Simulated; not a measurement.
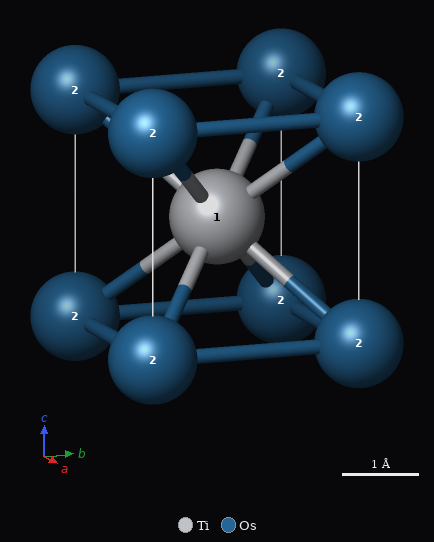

Figure 1. The structure (ball-and-stick view of the cell of the calculation, seen slightly off an axis; atoms are numbered from 1 in the order of the input). An atom can appear more than once, as a periodic image.

# Single-point calculation of TiOs

- system: TiOs (P4/mmm, 2 atoms in the cell)
- method: DFT PBEsol, scalar-relativistic, plane waves, PAW, no spin polarisation

The structure derives from an entry of the Crystallography Open Database. It belongs to a series of runs on one base structure; here: strain -0.050 along x and y, +0.000 along z, atoms carried along. Figures and captions count atoms from 1; the log counts them from 0 in places.

The input:
```yaml
crystal:
  lattice:
    - [2.926, 0.0, 0.0]
    - [0.0, 2.926, 0.0]
    - [0.0, 0.0, 3.08]
  atoms:
    - { symbol: Ti, position: [0.5, 0.5, 0.5] }
    - { symbol: Os, position: [0.0, 0.0, 0.0] }
basis:
  ecutwfc: 420
kpoints:
  mp_grid: { grid: [16, 16, 16] }
hamiltonian:
  xc: pbesol
scf:
  occupations: { method: gaussian, width: 0.15 }
output:
  forces: true
  stress: true
  eigenvalues: true
  write_density: true
  write_potential: true
  elf: true
  volumetric_format: npy
```

Run on 1 thread of Arm Neoverse V1, 24 GiB of memory available, shared host.

Launch command:
```bash
dft run input.yaml --threads 1 --pin off --max-ram 2560MiB --backend cpu --events-out ev --progress --plain --runs-dir out
```

Output:
```
Engine: dft, aarch64-unknown-linux-gnu
Pseudopotentials: kind: paw
Pseudopotential: Ti, paw, valence charge 12, recommended cutoff 420 eV (normal), Ti.paw
Pseudopotential: Os, paw, valence charge 16, recommended cutoff 420 eV (normal), Os.paw
Functional definition: PBEsol
  exchange = pbesol_x
  correlation = pbesol_c
Crystal: 2 atoms, lattice volume = 26.369 Å³
Basis set: ecut = 420 eV, 503 PW (Γ), exchange–correlation on 40×40×48 points (8 copies of the dense FFT grid, shifted against one another)
Bands: 18, of which v1, the nominal top of the filled ones, is band 14 counted from 1 (13 counted from 0)
Symmetry: 16 space group operations
Space group: P4/mmm (ITA 123), of the structure as read, at distance tolerance 3.0e-5 Å
k-points: 405 of 4096
Non-local potential: Ti, projectors of the file, l = 0: 3, l = 1: 2, l = 2: 3, l = 3: 1
Non-local potential: Os, projectors of the file, l = 0: 3, l = 1: 2, l = 2: 2, l = 3: 1
PAW form: soft (Blöchl's): semilocal exchange-correlation on the pseudo side does not see the compensation charge
PAW frozen core: Ti, regenerated for the run's functional, and the local potential with it (the file was generated under x = pbe(κ = 0.804, μ = 0.2195149727645171), c = pbe(β = 0.06672455060314922))
PAW frozen core: Os, regenerated for the run's functional, and the local potential with it (the file was generated under x = pbe(κ = 0.804, μ = 0.2195149727645171), c = pbe(β = 0.06672455060314922))
PAW one-centre angular grid: Ti, 590 points (default); XC on 64 Gauss nodes
PAW one-centre angular grid: Os, 590 points (default); XC on 64 Gauss nodes
Initial density: superposition of atomic densities (neutral atoms: chi_scale 0, normalization atom), corrected by the library's trained network
Initial wavefunctions: pseudopotential atomic-orbital guess
Functional: x = pbesol(κ = 0.804, μ = 0.12345679012345678), c = pbesol(β = 0.046)
SCF iter   1: F=—  HF=-13726.131595 eV  |F-HF|=—  |Δ(HF+E_count)|=         —  Δρ=6.51e-3  dr2=8.27e-3  ethr=1.77e-3  ⟨swp⟩=4.3  Hψ=28443  notcnv=0
preconditioner: auto → none  [metal: Δε(μ)=0.027 eV  Ē_g=5.556 eV  σ=0.150 eV  W_gap=0.10  n_scr=6 (ndim 8)  ℏωp=25.0 eV  f_vac=0.000  D(μ)=0.43/eV (n_scr^D=0)  sad-step TF]
SCF iter   2: F=—  HF=-13726.130151 eV  |F-HF|=—  |Δ(HF+E_count)|=   1.44e-3  Δρ=3.33e-3  dr2=2.34e-3  ethr=2.95e-5  ⟨swp⟩=1.0  Hψ=10588  notcnv=0
SCF iter   3: F=—  HF=-13726.129602 eV  |F-HF|=—  |Δ(HF+E_count)|=   5.49e-4  Δρ=2.31e-4  dr2=1.33e-5  ethr=8.35e-6  ⟨swp⟩=2.0  Hψ=10475  notcnv=0
SCF iter   4: F=—  HF=-13726.129580 eV  |F-HF|=—  |Δ(HF+E_count)|=   2.17e-5  Δρ=6.74e-5  dr2=9.68e-7  ethr=4.74e-8  ⟨swp⟩=2.1  Hψ=12581  notcnv=0
iter 5 did not close the SCF: its close was put off for the readings that it lacked (scf_convergence_deferred on its scf_iter line)
SCF iter   5: F=-13726.129580 eV  HF=-13726.129580 eV  |F-HF|=3.11e-8  |Δ(HF+E_count)|=   1.91e-7  Δρ=1.26e-5  dr2=5.42e-8  ethr=3.46e-9  ⟨swp⟩=2.0  Hψ=11865  notcnv=0
SCF iter   6: F=-13726.129580 eV  HF=-13726.129580 eV  |F-HF|=7.28e-12  |Δ(HF+E_count)|=   2.19e-9  Δρ=1.36e-6  dr2=2.41e-10  ethr=1.93e-10  ⟨swp⟩=5.1  Hψ=36173  notcnv=0
the search or the solves at the SCF's close seem to have found levels that the self-consistency loop had missed (the run counts 1). By its estimate they hold under 1e-12 electrons; where the run keeps them, the occupations were computed again with them
SCF 1 converged in 6 iterations: F = -13726.129580 eV  dr2 = 2.41e-10
  greatest PAW one-centre occupation: 1.000 electrons in one spin orbital (limit 2), on the Os atom at site 1 (counted from 0), in its partial waves of l = 0
```

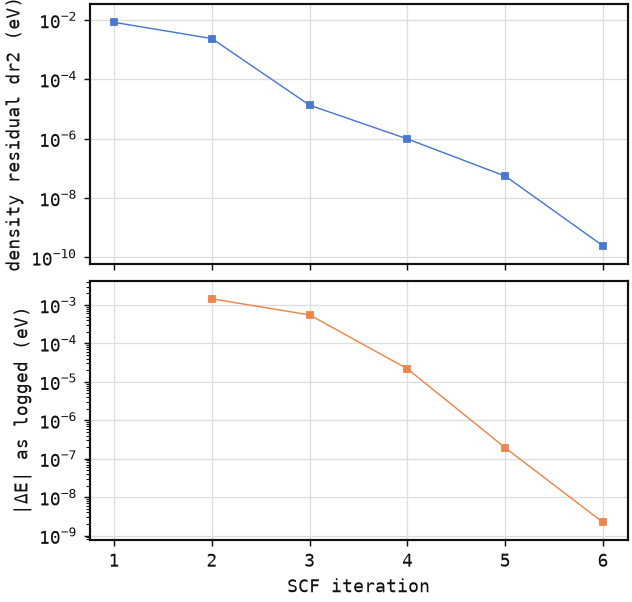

Figure 2. Convergence of the self-consistent field: density residual dr2 and size of the energy change against the SCF iteration. The residual falls at every step.

```
SCF converged after 6 iterations
Free energy (F): -13726.129580 eV
Harris-Foulkes:  -13726.129580 eV  (|F-HF|=7.28e-12)
Internal energy: -13726.124849 eV  (E = F + TS)
E sigma→0 (E₀):  -13726.127215 eV
Entropy (-TS):   -0.004731 eV (-2.365 meV/atom)
Fermi energy:    22.794057 eV
--- Per-component energies (eV) ---
  E_band       = -159.328738
  E_kinetic    = 844.587560
  E_local      = -1424.333762  (includes V_loc(G=0)·N_el)
  E_nonlocal   = 9.955790
  E_hartree    = 602.302455
  E_xc         = -365.968764
  E_vxc        = -410.633935  (∫ρ·V_xc dr)
  E_paw        = -9903.101791  (= ΣΔE_a)
  E_vpaw       = -383.509375  (= ΣTr[D̂ρ^β])
  E_aug_tail   = 0.000059  (compensation charges beyond the density's cutoff)
  E_ewald      = -3489.953714
  E_core_change = 0.387317  (= ΣΔE_core)
  E_smearing   = -0.004731  (= −TS)
  E_closure    = 0.000000  (closes the sum)
  Σ components = -13726.129580   (vs F -13726.129580, Δ=0.00e0)
--- Forces (eV/Å), atoms counted from 1 ---
  atom   1  Ti     0.00000000     0.00000000     0.00000000
  atom   2  Os     0.00000000     0.00000000     0.00000000
  max |Σ_I F_I| component: 2.84e-29 eV/Å
--- Stress (GPa, compression-positive) ---
       33.873782       0.000000       0.000000
        0.000000      33.873782       0.000000
        0.000000       0.000000      14.420033
  P = ⅓ Tr σ = 27.3892 GPa (273.892 kbar)
--- Band table (eV; the first three rows and the last of 405) ---
  k-point 0: bands = ["-63.2219", "-33.7339", "-22.6914", "-22.5708", "-22.5708", "-10.0155", "-9.9514", "-9.9514", "13.7223", "16.5865", "16.7091", "21.0730", "21.0730", "21.6607", "24.4604", "25.1378", "26.9134", "27.0715"]
  k-point 1: bands = ["-63.2216", "-33.7335", "-22.6961", "-22.5700", "-22.5700", "-10.0273", "-9.9521", "-9.9521", "13.8113", "16.6570", "16.7503", "21.0698", "21.0698", "21.6930", "24.3577", "25.1561", "26.8574", "26.8678"]
  k-point 2: bands = ["-63.2210", "-33.7323", "-22.7097", "-22.5677", "-22.5677", "-10.0610", "-9.9540", "-9.9540", "14.0715", "16.8631", "16.8725", "21.0631", "21.0631", "21.7887", "24.0647", "25.2052", "26.3600", "26.3600"]
  k-point 404: bands = ["-63.1921", "-33.6269", "-22.7941", "-22.7941", "-22.7871", "-10.3133", "-10.3133", "-10.2308", "18.5148", "18.8165", "18.8165", "20.7981", "21.1208", "21.1208", "24.0519", "24.6549", "26.0295", "26.3405"]
```

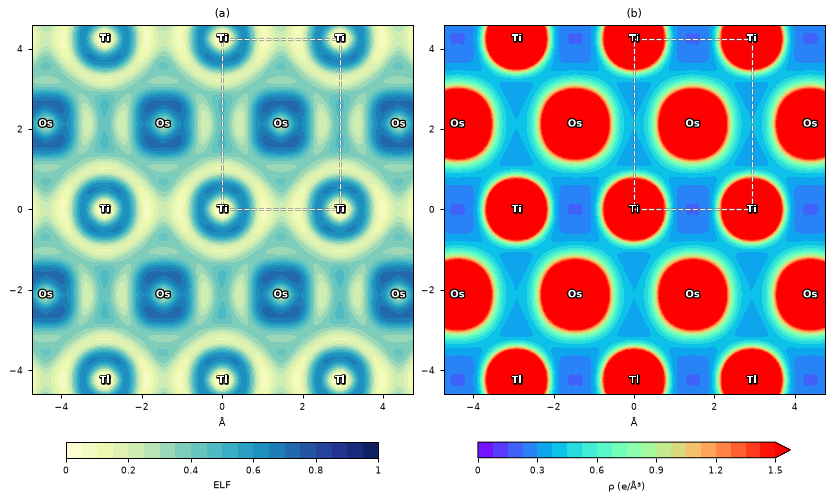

Figure 3. (a) electron localisation function; (b) valence electron density on the (101̄) plane of the conventional cell. The section cuts through Ti and Os sites. Ti–Os (2.58 Å): ρ at the midpoint is about 0.44 e/Å³; the ELF is about 0.35 at the midpoint; no shared electron pair. Ti–Ti (2.93 Å): ρ at the midpoint is about 0.22 e/Å³; the ELF is about 0.20 at the midpoint (no shared electron pair). Os–Os (2.93 Å): ρ at the midpoint is about 0.38 e/Å³; the ELF is about 0.45 at the midpoint (no localised pair between them). Away from the nuclei the density in this plane falls to 0.22 e/Å³ at its lowest. The strong features right at Ti and Os lie inside the PAW spheres (semicore, d or f shells) and say nothing about bonding. In a PAW calculation such maps are meaningful between the atoms, not at the nuclei.

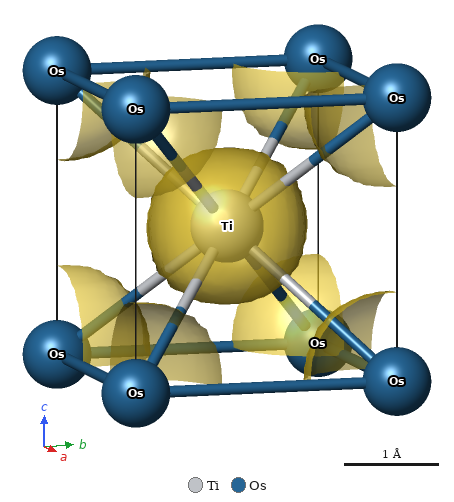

Figure 4. Isosurface of the valence electron density at 0.8 e/Å³ (yellow), seen slightly off an axis. Sticks mark near contacts. The outline is the cell set on symmetry axes. At this value the density breaks into separate islands; it holds about 70 % of the electrons treated as valence (semicore included). It is pinched off along the Ti–Os (2.58 Å), Ti–Ti (2.93 Å) and Os–Os (2.93 Å) contacts. On the grid the lowest density along these lines, outside the cores, is 0.4 e/Å³ (Ti–Os, 2.58 Å), 0.22 e/Å³ (Ti–Ti, 2.93 Å) and 0.38 e/Å³ (Os–Os, 2.93 Å).

Results in brief:

| quantity | value |
| --- | --- |
| outcome | converged |
| space group (tolerance 0.01 Å) | P4/mmm (123) |
| electrons treated | 28 |
| free energy | −13726.1296 eV |
| Fermi energy | 22.794 eV |
| gap on the k-point mesh | none (metallic) |
| pressure | 27.39 GPa |
| largest force (length of the vector) | under 0.001 eV/Å |
| wall time | 12 s |
| peak memory | 0.43 GiB |

Spin–orbit coupling is left out, which matters for Os.
